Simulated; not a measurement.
# Effective band structure of BP with S on a P site, part 4 of 4

Aim: the bands of BP with S on a P site unfolded onto the small cell's zone, to see what the defect does to them.

DFT, PBEsol, plane-wave PAW, default files, scalar-relativistic.

So far, gap on the path (eV): step 2 (the host crystal) 1.13.

## 4. Effective bands (continued)

Broadened DOS, unweighted empty DOS against E, zero at the Fermi level; read off at these points:

```
E (eV)  broadened DOS, unweighted empty DOS (states/eV/cell)
 -0.93                                                5.1e-4
 -0.72                                               0.00780
 -0.62                                                0.0248
 -0.42                                                 0.169
 -0.33                                                 0.362
 -0.12                                                  1.16
 -0.03                                                  1.77
  0.07                                                  2.44
  0.17                                                  3.08
  0.38                                                  4.07
  0.47                                                  4.44
  0.68                                                  5.33
  0.78                                                  5.95
  0.97                                                  7.24
  1.18                                                  8.07
  1.27                                                  8.30
  1.48                                                  8.88
  1.57                                                  9.40
  1.77                                                  10.8
```

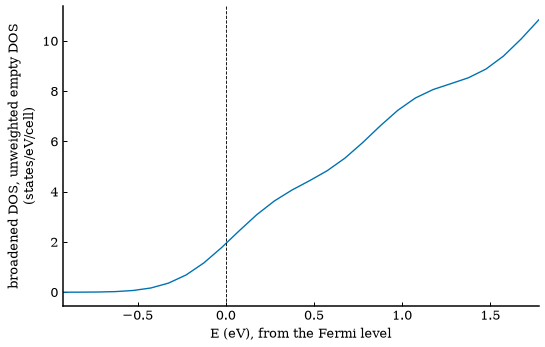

Broadened DOS, unweighted empty DOS against E.

Recipe: projected DOS times atomic cross section and asymmetry factor (linear light, 54.7° from the polarisation), occupied states only, Fermi edge at 77 K, a Lorentzian width of 0.2 eV growing by 0.05 eV per eV of binding energy, and a resolution of 0.6 eV. Curves are cut 10 eV under the photon energy, above any shell that the free atom's threshold puts out of reach, or at the lower edge of the window: 11.2 eV at 21.2 eV, 19.5 eV at 40.8 eV, 19.5 eV at 1486.7 eV and 19.5 eV at 5414.7 eV. Matrix elements of the solid and inelastic losses aren't modelled, nor non-dipole terms, which matter above 3 keV.

How the area divides among the shells (%):

```
shell  21.2 eV  40.8 eV  1486.7 eV  5414.7 eV
 B 2s      8.1     20.5        8.3        5.4
 B 2p     65.9     46.0        0.4        0.1
 P 3s      0.3     10.2       49.1       68.4
 P 3p     19.7     20.0       29.3       12.6
 S 3s      0.0      1.2        7.6       11.1
 S 3p      6.0      2.0        5.3        2.4
```

Cross sections used, in Mb an electron:

```
shell  21.2 eV  40.8 eV  1486.7 eV  5414.7 eV
 B 2s     0.80     0.48     1.4e-4     2.8e-6
 B 2p      1.6     0.36     2.4e-6     1.4e-8
 P 3s    0.075     0.21     7.5e-4     3.1e-5
 P 3p     0.40     0.15     1.6e-4     2.0e-6
 S 3s        -     0.21     9.8e-4     4.3e-5
 S 3p      1.1     0.14     2.5e-4     3.5e-6
```

States with weight above 0.08 nearest the zero at Γ of the zone, within the window kept, -9.0 to 2.4 eV (levels that the program groups as degenerate share a row):

```
E (eV)  weight, total  spin
 -1.60           0.97  down
 -1.60           0.97    up
 -1.58           0.97  down
 -1.58           0.97    up
 -1.58           0.97  down
 -1.58           0.97    up
  1.53           0.53  down
  1.53           0.53    up
  1.60           0.80  down
  1.60           0.80    up
```

States with weight above 0.08 nearest the zero at X of the zone, within the window kept, -9.0 to 2.4 eV (levels that the program groups as degenerate share a row):

```
E (eV)  weight, total  spin
 -5.50           0.25  down
 -5.50           0.25    up
 -5.26           0.15  down
 -5.26           0.15    up
 -0.44           0.24  down
 -0.44           0.24    up
 -0.28           0.98  down
 -0.28           0.98    up
 -0.02           0.70  down
 -0.02           0.70    up
```

States with weight above 0.08 nearest the zero at U of the zone, within the window kept, -9.0 to 2.4 eV (levels that the program groups as degenerate share a row):

```
E (eV)  weight, total  spin
 -7.81           0.79  down
 -7.81           0.79    up
 -5.09           0.15  down
 -5.09           0.15    up
 -5.06           0.60  down
 -5.06           0.60    up
  0.42           0.89  down
  0.42           0.89    up
```

States with weight above 0.08 nearest the zero at K of the zone, within the window kept, -9.0 to 2.4 eV (levels that the program groups as degenerate share a row):

```
E (eV)  weight, total  spin
 -5.45           0.28  down
 -5.45           0.28    up
 -5.09           0.10  down
 -5.09           0.10    up
 -4.89           0.45  down
 -4.89           0.45    up
  0.23           0.48  down
  0.23           0.48    up
  0.64           0.41  down
  0.64           0.41    up
```

The largest force component on a free atom is 0.014 eV/Å, so the atoms are at rest for these settings too. The starting moments died away, so the state found is non-magnetic, though the electron count is odd, and a semilocal functional can miss a localised moment. At the Fermi level the DOS is 2.99 states/eV a cell, and on the broadened curves B 2p holds 29 % of the total there.

## 5. What came out

```yaml
least_gap_of_the_main_run_on_its_meshes_and_path: under 0.05 eV or none
weight_of_the_stored_levels_near_the_edges_6_ev_each_way_at_most_held_by_levels_of_under_half_a_state: 37 %, in 16.2 levels a point
strongest_listed_peak_within_13_ev_of_the_zero_at_1486p7_ev: 9.5 eV binding, led by P 3p
strongest_listed_peak_within_13_ev_of_the_zero_at_21p2_ev: 4.7 eV binding, mostly B 2p
```

In words: In BP with S on a P site, 39 % of the unfolded weight of the stored levels near the edges (6 eV each way at most) lies in levels of weight 0.8 or more, which follow one band of the small cell, and 37 % in levels under 0.5 (counting the strongest levels, 40 or so a point); close or degenerate levels can share a band's weight without a visible splitting, and the cell has no clear gap on its mesh. The host has a gap, and the smeared DOS stays empty from -1.4 to -0.7 eV (the smearing makes this window narrower than the gap between the levels): the defect puts the Fermi level above it, into the conduction band or defect levels near it, as a donor does. Semilocal functionals spread such carriers, which in the real crystal may be trapped at the defect. At 21.2 eV the valence spectrum has its highest listed peaks within 10.8 eV at 4.7 eV (B 2p) and 9.5 eV (mixed, B 2p leading). At 1486.7 eV the valence spectrum has its highest listed peaks within 13 eV at 5.5 eV (P 3p) and 9.5 eV (mixed, P 3p leading), and the deeper P 3s line at 13.2 eV is higher still. The shell named is the one with most of the intensity, cross sections included, not always the one with most states there. In the main run, from 1486.7 eV towards hard X-rays the P 3s share grows by 19 points, as its cross section falls more slowly with photon energy than those of the shells it gains on. Point labels of the unfolded spectra are those of the small cell's ideal zone; band tables of other cells use their own zones, and a strained cell shifts the points a little. One cell of 24 atoms and one direction of each star were sampled; over many such cells the split levels would merge into broadened bands.

Measured cost of the runs behind these results (cutoff 420 eV), all on 2 threads of Arm Neoverse V1, shared host:

| run | level | formula | atoms | k-mesh | dense mesh | wall time |
| --- | --- | --- | --- | --- | --- | --- |
| SCF, bands and DOS | PBEsol | BP | 2 | 10×10×10 | 16×16×16 | 3.8 s |
| relaxation of atoms | PBEsol, spin-polarised | B12P11S | 24 | 4×4×4 | – | 2.6 min |
| SCF, states at listed k-points and DOS | PBEsol, spin-polarised | B12P11S | 24 | 4×4×4 | – | 3.7 min |

[Logs are printed without paths, hosts, clocks, repeated set-up lines and the standing remarks that a program may print on its own settings, such as how far it seeks lower states.]

[Hosts, paths, dates, database ids (printed as entryN), source tags and the programs' standing remarks are cut or masked in the printed files.]

[Maps of the electrostatic potential energy from the program leave out the sawtooth potential of an applied field or a dipole correction, so their vacuum need not be flat; work functions include it.]
